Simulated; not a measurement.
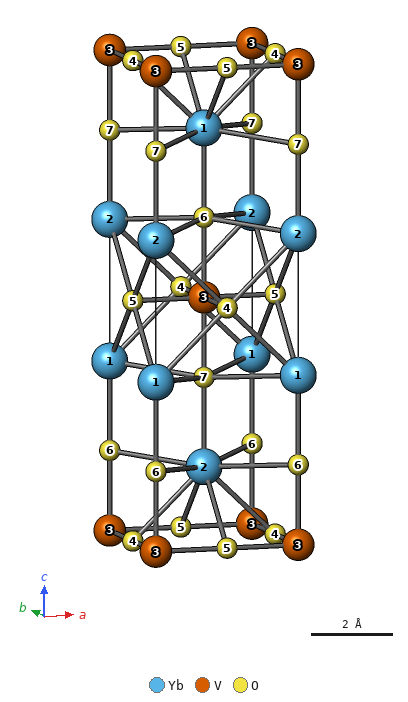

The input geometry (ball-and-stick view of the cell 2 times as large as that of the calculation, set on its symmetry axes, seen slightly off an axis; atoms are numbered from 1 in the order of the input). An atom can appear more than once, as a periodic image.

## Yb₂VO₄: geometry relaxation (part 1 of 3)

System: Yb₂VO₄ (7 atoms in the cell).
Method: DFT PBEsol+U, scalar-relativistic, plane waves, PAW, Ueff = 6 eV on Yb f; Ueff = 3.25 eV on V d, spin-polarised.

The structure derives from an entry of the Crystallography Open Database. It belongs to a series of runs on one base structure; here: Eu -> Yb on all its sites, cell and atoms relaxed. Figures and captions count atoms from 1; the log counts them from 0 in places.

## Input file
```yaml
crystal:
  lattice:
    - [-1.8598408133, 1.8598408133, 6.0386034809]
    - [1.8598408133, -1.8598408133, 6.0386034809]
    - [1.8598408133, 1.8598408133, -6.0386034809]
  atoms:
    - { symbol: Yb, position: [0.3525025581, 0.3525025581, 0.0] }
    - { symbol: Yb, position: [0.6474974419, 0.6474974419, 0.0] }
    - { symbol: V, position: [0.0, 0.0, 0.0], spin: 1.07 }
    - { symbol: O, position: [0.5, 0.0, 0.5] }
    - { symbol: O, position: [0.0, 0.5, 0.5] }
    - { symbol: O, position: [0.1665736491, 0.1665736491, 0.0] }
    - { symbol: O, position: [0.8334263509, 0.8334263509, 0.0] }
basis:
  ecutwfc: 420
kpoints:
  mp_grid: { grid: [12, 12, 12] }
hamiltonian:
  xc: pbesol
  hubbard:
    sites:
      - { species: Yb, l: f, u_eff: 6.0 }
      - { species: V, l: d, u_eff: 3.25 }
scf:
  occupations: { method: gaussian, width: 0.05 }
output:
  forces: true
  stress: true
  eigenvalues: true
  populations: true
  hubbard: { sites: [{ species: Yb, l: f }] }
magnetization:
  spin_polarized: true
relax:
  adjacent_minimum: "off"
  f_tol: 0.01
  max_steps: 50
  cell: { stress_tol: 0.1 }
```

Run as:
```bash
dft run input.yaml --threads 8 --pin off --max-ram 14336MiB --backend cpu --events-out ev --progress --plain --runs-dir out
```

## Output
```
basis.fft_grid_basis auto: the FFT boxes are laid along the combinations [[1, 0, 1], [0, 1, 1], [0, 0, 1]] of the cell's own vectors, 3.720, 3.720 and 6.587 Å long. The dense box has 25×25×45 points. Along the cell's own vectors, as sized, it would have 45×45×45, 3.24 times as many. Of the 16 symmetry operations that the crystal satisfies within crystal.symmetry.tolerance (time reversal apart; of a slab, those that keep its plane) the dense box along the cell's own vectors carries 16, and the one as laid loses 12 of those. basis.fft_grid_basis: typed keeps the cell's own vectors: state it where this run's energies or levels are differenced outside the engine with another run's, or held beside a run that keeps those vectors.
Yb: projections on atomic orbitals take those of the free atom [Kr 4d10] 4f14 5s2 5p6 5d0 6s2, of charge +0.00 (hamiltonian.pseudopotentials.projection_atoms); the dataset's partial waves leave at most 1.5e-4 of an orbital's norm unspanned inside its sphere
V: projections on atomic orbitals take those of the free atom [Ne] 3s2 3p6 3d3 4s2, of charge +0.00 (hamiltonian.pseudopotentials.projection_atoms); the dataset's partial waves leave at most 5.8e-7 of an orbital's norm unspanned inside its sphere
O: projections on atomic orbitals take those of the free atom [He] 2s2 2p4, of charge +0.00 (hamiltonian.pseudopotentials.projection_atoms); the dataset's partial waves leave at most 1.9e-8 of an orbital's norm unspanned inside its sphere
Engine: dft, aarch64-unknown-linux-gnu
Pseudopotentials: kind: paw
Pseudopotential: Yb, paw, valence charge 24, recommended cutoff 420 eV (normal), Yb.paw
Pseudopotential: V, paw, valence charge 13, recommended cutoff 420 eV (normal), V.paw
Pseudopotential: O, paw, valence charge 6, recommended cutoff 420 eV (normal), O.paw
Functional definition: PBEsol
  exchange = pbesol_x
  correlation = pbesol_c
Crystal: 7 atoms, lattice volume = 83.550 Å³
Basis set: ecut = 420 eV, 1625 PW (Γ), FFT grids on a1+a3, a2+a3, a3, exchange–correlation on 50×50×90 points (8 copies of the dense FFT grid, shifted against one another)
Bands: 52, of which v1, the nominal top of the filled ones, is band 43 counted from 1 (42 counted from 0)
Symmetry: 16 space group operations
Space group: I4/mmm (ITA 139), of the structure as read, at distance tolerance 4.4e-5 Å
Magnetic group: BNS 139.531 (UNI 1191), of the structure as read, at distance tolerance 4.4e-5 Å
k-points: 163 of 1728
Non-local potential: Yb, projectors of the file, l = 0: 3, l = 1: 2, l = 2: 2, l = 3: 3
Non-local potential: V, projectors of the file, l = 0: 3, l = 1: 2, l = 2: 3, l = 3: 1
Non-local potential: O, projectors of the file, l = 0: 2, l = 1: 2, l = 2: 1
PAW form: soft (Blöchl's): semilocal exchange-correlation on the pseudo side does not see the compensation charge
PAW frozen core: Yb, regenerated for the run's functional, and the local potential with it (the file was generated under x = pbe(κ = 0.804, μ = 0.2195149727645171), c = pbe(β = 0.06672455060314922))
PAW frozen core: V, regenerated for the run's functional, and the local potential with it (the file was generated under x = pbe(κ = 0.804, μ = 0.2195149727645171), c = pbe(β = 0.06672455060314922))
PAW frozen core: O, regenerated for the run's functional, and the local potential with it (the file was generated under x = pbe(κ = 0.804, μ = 0.2195149727645171), c = pbe(β = 0.06672455060314922))
PAW one-centre angular grid: Yb, 590 points (default); XC on 64 Gauss nodes
PAW one-centre angular grid: V, 590 points (default); XC on 64 Gauss nodes
PAW one-centre angular grid: O, 110 points (default); XC on 64 Gauss nodes
Initial density: superposition of atomic densities (chi_scale 0.1, normalization cell, long waves kept (reshape's long-wave potential 0.43 eV rms))
Starting moments: Σ|m| = 1.07 μB on 1 of 7 sites
Initial wavefunctions: pseudopotential atomic-orbital guess
Functional: x = pbesol(κ = 0.804, μ = 0.12345679012345678), c = pbesol(β = 0.046)
SCF iter   1: F=—  HF=-32497.051598 eV  |F-HF|=—  |Δ(HF+E_count)|=         —  Δρ=1.45e-1 (↑1.45e-1 ↓7.16e-2)  dr2=7.07e1  dr2_m=1.48e0  M=0.875 μB ∫|m|=2.727 μB  β_m=0.30  ethr=3.10e-3  ⟨swp⟩=6.5  Hψ=73248  notcnv=0  defer=43
Mixer restart at iter 1: flushing history
preconditioner: auto → Kerker (q_TF=auto, 2.736 Å⁻¹)  [metal: Δε(μ)=0.005 eV  Ē_g=11.531 eV  σ=0.050 eV  W_gap=0.05  n_scr=32 (ndim 8)  ℏωp=34.7 eV  f_vac=0.000  D(μ)=8.42/eV (n_scr^D=120)]
spin=Collinear: Kerker preconditioning applied to the charge; magnetization (m = ρ↑ − ρ↓) channel mixes plain (no charge-response kernel on spin).
SCF iter   2: F=—  HF=-32492.382453 eV  |F-HF|=—  |Δ(HF+E_count)|=    4.67e0  Δρ=7.65e-2 (↑7.65e-2 ↓4.22e-2)  dr2=2.37e1  dr2_m=1.03e0  M=0.987 μB ∫|m|=2.984 μB  β_m=0.40  ethr=3.10e-3  ⟨swp⟩=4.1  Hψ=45265  notcnv=0  defer=1265
SCF iter   3: F=—  HF=-32488.794464 eV  |F-HF|=—  |Δ(HF+E_count)|=    3.59e0  Δρ=6.10e-2 (↑6.10e-2 ↓2.44e-2)  dr2=1.45e1  dr2_m=5.44e-1  M=1.000 μB ∫|m|=3.420 μB  β_m=0.42  ethr=3.10e-3  ⟨swp⟩=3.8  Hψ=33942  notcnv=0  defer=1242
SCF iter   4: F=—  HF=-32485.965225 eV  |F-HF|=—  |Δ(HF+E_count)|=    2.83e0  Δρ=2.74e-2 (↑2.74e-2 ↓2.13e-2)  dr2=2.50e0  dr2_m=5.38e-2  M=1.000 μB ∫|m|=3.217 μB  β_m=0.52  ethr=3.10e-3  ⟨swp⟩=4.9  Hψ=38973  notcnv=0  defer=1109
SCF iter   5: F=—  HF=-32486.025189 eV  |F-HF|=—  |Δ(HF+E_count)|=   6.00e-2  Δρ=2.12e-2 (↑2.12e-2 ↓1.08e-2)  dr2=1.04e0  dr2_m=6.95e-2  M=1.000 μB ∫|m|=2.964 μB  β_m=0.76  ethr=2.95e-3  ⟨swp⟩=3.7  Hψ=33933  notcnv=0  defer=1136
SCF iter   6: F=—  HF=-32486.405280 eV  |F-HF|=—  |Δ(HF+E_count)|=   3.80e-1  Δρ=2.52e-2 (↑2.52e-2 ↓9.02e-3)  dr2=6.78e-1  dr2_m=8.95e-2  M=1.000 μB ∫|m|=2.564 μB  β_m=0.88  ethr=1.22e-3  ⟨swp⟩=3.8  Hψ=37408  notcnv=0  defer=1095
SCF iter   7: F=—  HF=-32487.036921 eV  |F-HF|=—  |Δ(HF+E_count)|=   6.32e-1  Δρ=1.20e-2 (↑1.20e-2 ↓3.42e-3)  dr2=1.42e-1  dr2_m=3.67e-2  M=1.000 μB ∫|m|=2.142 μB  β_m=0.94  ethr=7.98e-4  ⟨swp⟩=4.2  Hψ=37132  notcnv=0  defer=1140
SCF iter   8: F=—  HF=-32487.195514 eV  |F-HF|=—  |Δ(HF+E_count)|=         —  Δρ=3.62e-3 (↑3.03e-3 ↓3.62e-3)  dr2=2.45e-2  dr2_m=3.60e-3  M=1.000 μB ∫|m|=1.923 μB  β_m=0.94  ethr=1.67e-4  ⟨swp⟩=4.3  Hψ=40686  notcnv=0  defer=1068
Mixer restart at iter 8: flushing history
SCF iter   9: F=—  HF=-32488.675901 eV  |F-HF|=—  |Δ(HF+E_count)|=         —  Δρ=4.09e-2 (↑4.09e-2 ↓7.13e-3)  dr2=5.05e-1  dr2_m=3.72e-1  M=1.000 μB ∫|m|=1.582 μB  β_m=1.00  ethr=2.88e-5  ⟨swp⟩=3.1  Hψ=48169  notcnv=0  defer=1053
Mixer restart at iter 9: flushing history
SCF iter  10: F=—  HF=-32487.086715 eV  |F-HF|=—  |Δ(HF+E_count)|=    1.59e0  Δρ=1.06e-2 (↑1.06e-2 ↓6.17e-3)  dr2=2.28e-1  dr2_m=6.30e-3  M=1.000 μB ∫|m|=1.446 μB  β_m=0.94  ethr=5.88e-5  ⟨swp⟩=3.9  Hψ=41960  notcnv=0  defer=1048
SCF iter  11: F=—  HF=-32487.295139 eV  |F-HF|=—  |Δ(HF+E_count)|=   2.08e-1  Δρ=1.49e-2 (↑1.49e-2 ↓1.06e-2)  dr2=4.32e-1  dr2_m=5.00e-3  M=1.000 μB ∫|m|=1.537 μB  β_m=0.57  ethr=5.88e-5  ⟨swp⟩=5.2  Hψ=52078  notcnv=0  defer=1159  recentre
SCF iter  12: F=—  HF=-32487.059106 eV  |F-HF|=—  |Δ(HF+E_count)|=   2.36e-1  Δρ=3.80e-3 (↑3.80e-3 ↓2.27e-3)  dr2=4.09e-2  dr2_m=9.25e-4  M=1.000 μB ∫|m|=1.453 μB  β_m=0.61  ethr=5.88e-5  ⟨swp⟩=4.7  Hψ=47728  notcnv=0  defer=1129
SCF iter  13: F=—  HF=-32487.053703 eV  |F-HF|=—  |Δ(HF+E_count)|=   5.40e-3  Δρ=1.33e-3 (↑1.33e-3 ↓1.12e-3)  dr2=6.90e-3  dr2_m=1.60e-4  M=1.000 μB ∫|m|=1.448 μB  β_m=0.65  ethr=4.81e-5  ⟨swp⟩=2.5  Hψ=33532  notcnv=0  defer=1120
Mixer restart at iter 13: flushing history
SCF iter  14: F=—  HF=-32488.011773 eV  |F-HF|=—  |Δ(HF+E_count)|=         —  Δρ=3.97e-2 (↑3.97e-2 ↓3.61e-3)  dr2=4.61e-1  dr2_m=3.31e-1  M=1.000 μB ∫|m|=1.572 μB  β_m=1.00  ethr=8.11e-6  ⟨swp⟩=2.4  Hψ=32241  notcnv=0  defer=1120
Mixer restart at iter 14: flushing history
SCF iter  15: F=—  HF=-32487.220254 eV  |F-HF|=—  |Δ(HF+E_count)|=   7.92e-1  Δρ=5.66e-3 (↑5.66e-3 ↓4.33e-3)  dr2=5.85e-2  dr2_m=3.36e-3  M=1.000 μB ∫|m|=1.659 μB  β_m=0.65  ethr=5.88e-5  ⟨swp⟩=3.7  Hψ=36510  notcnv=0  defer=1133
SCF iter  16: F=—  HF=-32487.213838 eV  |F-HF|=—  |Δ(HF+E_count)|=   6.42e-3  Δρ=2.27e-3 (↑2.27e-3 ↓2.00e-3)  dr2=2.52e-2  dr2_m=5.02e-4  M=1.000 μB ∫|m|=1.669 μB  β_m=0.72  ethr=5.88e-5  ⟨swp⟩=3.1  Hψ=34093  notcnv=0  defer=1094
SCF iter  17: F=—  HF=-32488.845360 eV  |F-HF|=—  |Δ(HF+E_count)|=         —  Δρ=4.20e-2 (↑4.20e-2 ↓4.99e-3)  dr2=4.71e-1  dr2_m=3.79e-1  M=1.000 μB ∫|m|=1.478 μB  β_m=1.00  ethr=2.97e-5  ⟨swp⟩=2.3  Hψ=29368  notcnv=0  defer=1094
Mixer restart at iter 17: flushing history
SCF iter  18: F=—  HF=-32487.062503 eV  |F-HF|=—  |Δ(HF+E_count)|=    1.78e0  Δρ=5.37e-3 (↑5.37e-3 ↓4.65e-3)  dr2=5.73e-2  dr2_m=8.61e-4  M=1.000 μB ∫|m|=1.427 μB  β_m=0.72  ethr=5.88e-5  ⟨swp⟩=3.7  Hψ=37721  notcnv=0  defer=1097
SCF iter  19: F=—  HF=-32487.056250 eV  |F-HF|=—  |Δ(HF+E_count)|=   6.25e-3  Δρ=2.70e-3 (↑2.70e-3 ↓2.27e-3)  dr2=3.22e-2  dr2_m=1.72e-4  M=1.000 μB ∫|m|=1.447 μB  β_m=0.66  ethr=5.88e-5  ⟨swp⟩=3.0  Hψ=36022  notcnv=0  defer=1129
SCF iter  20: F=—  HF=-32489.257704 eV  |F-HF|=—  |Δ(HF+E_count)|=         —  Δρ=4.42e-2 (↑4.42e-2 ↓5.21e-3)  dr2=4.99e-1  dr2_m=4.20e-1  M=1.000 μB ∫|m|=1.633 μB  β_m=1.00  ethr=3.79e-5  ⟨swp⟩=2.9  Hψ=32195  notcnv=0  defer=1120
Mixer restart at iter 20: flushing history
SCF iter  21: F=—  HF=-32487.214033 eV  |F-HF|=—  |Δ(HF+E_count)|=    2.04e0  Δρ=4.70e-3 (↑4.70e-3 ↓4.46e-3)  dr2=4.97e-2  dr2_m=1.07e-3  M=1.000 μB ∫|m|=1.690 μB  β_m=0.66  ethr=5.88e-5  ⟨swp⟩=3.7  Hψ=39592  notcnv=0  defer=1131
SCF iter  22: F=—  HF=-32487.208937 eV  |F-HF|=—  |Δ(HF+E_count)|=   5.10e-3  Δρ=2.10e-3 (↑2.10e-3 ↓1.97e-3)  dr2=2.30e-2  dr2_m=2.78e-4  M=1.000 μB ∫|m|=1.698 μB  β_m=0.68  ethr=5.85e-5  ⟨swp⟩=3.0  Hψ=35370  notcnv=0  defer=1066
SCF iter  23: F=—  HF=-32487.208101 eV  |F-HF|=—  |Δ(HF+E_count)|=   8.36e-4  Δρ=1.40e-3 (↑1.40e-3 ↓1.25e-3)  dr2=7.62e-3  dr2_m=2.57e-4  M=1.000 μB ∫|m|=1.708 μB  β_m=0.78  ethr=2.71e-5  ⟨swp⟩=2.0  Hψ=29811  notcnv=0  defer=1062
SCF iter  24: F=—  HF=-32487.210561 eV  |F-HF|=—  |Δ(HF+E_count)|=   2.46e-3  Δρ=1.63e-3 (↑1.63e-3 ↓1.11e-3)  dr2=4.82e-3  dr2_m=2.03e-4  M=1.000 μB ∫|m|=1.727 μB  β_m=0.60  ethr=8.96e-6  ⟨swp⟩=2.9  Hψ=34809  notcnv=0  defer=1066
SCF iter  25: F=—  HF=-32487.208482 eV  |F-HF|=—  |Δ(HF+E_count)|=   2.08e-3  Δρ=8.94e-4 (↑8.94e-4 ↓4.60e-4)  dr2=1.45e-3  dr2_m=1.05e-4  M=1.000 μB ∫|m|=1.724 μB  β_m=0.66  ethr=5.67e-6  ⟨swp⟩=2.9  Hψ=36450  notcnv=0  defer=1068
SCF iter  26: F=—  HF=-32487.208728 eV  |F-HF|=—  |Δ(HF+E_count)|=   2.47e-4  Δρ=5.37e-4 (↑5.37e-4 ↓3.03e-4)  dr2=5.50e-4  dr2_m=2.48e-5  M=1.000 μB ∫|m|=1.730 μB  β_m=0.63  ethr=1.71e-6  ⟨swp⟩=2.0  Hψ=28426  notcnv=0  defer=1067
SCF iter  27: F=—  HF=-32487.208755 eV  |F-HF|=—  |Δ(HF+E_count)|=   2.70e-5  Δρ=1.57e-4 (↑1.57e-4 ↓9.30e-5)  dr2=7.74e-5  dr2_m=2.09e-6  M=1.000 μB ∫|m|=1.731 μB  β_m=0.79  ethr=6.47e-7  ⟨swp⟩=2.0  Hψ=25413  notcnv=0  defer=1067
SCF iter  28: F=—  HF=-32487.208770 eV  |F-HF|=—  |Δ(HF+E_count)|=   1.42e-5  Δρ=6.26e-5 (↑6.26e-5 ↓5.07e-5)  dr2=9.01e-6  dr2_m=9.97e-8  M=1.000 μB ∫|m|=1.732 μB  β_m=0.89  ethr=9.10e-8  ⟨swp⟩=2.0  Hψ=30534  notcnv=0  defer=1068
SCF iter  29: F=—  HF=-32487.779113 eV  |F-HF|=—  |Δ(HF+E_count)|=         —  Δρ=2.95e-2 (↑2.95e-2 ↓1.61e-3)  dr2=2.75e-1  dr2_m=1.78e-1  M=1.000 μB ∫|m|=1.698 μB  β_m=1.00  ethr=1.06e-8  ⟨swp⟩=2.2  Hψ=30955  notcnv=0  defer=1067
Mixer restart at iter 29: flushing history
SCF iter  30: F=—  HF=-32487.079667 eV  |F-HF|=—  |Δ(HF+E_count)|=   6.99e-1  Δρ=4.37e-3 (↑4.37e-3 ↓3.27e-3)  dr2=2.49e-2  dr2_m=1.86e-3  M=1.000 μB ∫|m|=1.640 μB  β_m=0.89  ethr=5.88e-5  ⟨swp⟩=3.5  Hψ=34908  notcnv=0  defer=1079
SCF iter  31: F=—  HF=-32487.090764 eV  |F-HF|=—  |Δ(HF+E_count)|=   1.11e-2  Δρ=3.35e-3 (↑3.35e-3 ↓2.16e-3)  dr2=1.38e-2  dr2_m=2.18e-3  M=1.000 μB ∫|m|=1.645 μB  β_m=0.95  ethr=2.93e-5  ⟨swp⟩=2.8  Hψ=34766  notcnv=0  defer=1103
SCF iter  32: F=—  HF=-32487.108126 eV  |F-HF|=—  |Δ(HF+E_count)|=   1.74e-2  Δρ=5.63e-3 (↑5.63e-3 ↓1.69e-3)  dr2=2.38e-2  dr2_m=4.78e-3  M=1.000 μB ∫|m|=1.636 μB  β_m=0.66  ethr=1.62e-5  ⟨swp⟩=3.0  Hψ=37339  notcnv=0  defer=1099
SCF iter  33: F=—  HF=-32487.122970 eV  |F-HF|=—  |Δ(HF+E_count)|=   1.48e-2  Δρ=5.37e-3 (↑5.37e-3 ↓1.03e-3)  dr2=1.53e-2  dr2_m=5.20e-3  M=1.000 μB ∫|m|=1.670 μB  β_m=0.99  ethr=1.62e-5  ⟨swp⟩=3.0  Hψ=38561  notcnv=0  defer=1127
SCF iter  34: F=—  HF=-32487.136861 eV  |F-HF|=—  |Δ(HF+E_count)|=   1.39e-2  Δρ=4.84e-3 (↑4.84e-3 ↓6.14e-4)  dr2=1.12e-2  dr2_m=4.57e-3  M=1.000 μB ∫|m|=1.672 μB  β_m=0.26  ethr=1.62e-5  ⟨swp⟩=2.4  Hψ=34008  notcnv=0  defer=1117
SCF iter  35: F=—  HF=-32487.149620 eV  |F-HF|=—  |Δ(HF+E_count)|=   1.28e-2  Δρ=3.28e-3 (↑3.28e-3 ↓5.71e-4)  dr2=2.10e-3  dr2_m=2.28e-3  M=1.000 μB ∫|m|=1.706 μB  β_m=0.41  ethr=1.32e-5  ⟨swp⟩=2.0  Hψ=31268  notcnv=0  defer=1126
```

Run time: the PBEsol+U cell relaxation behind this (7 atoms in its input) took 2.2 min on 8 threads of Arm Neoverse V2, with a peak memory of 2 GiB. The host was shared with other jobs. The program was a development build.
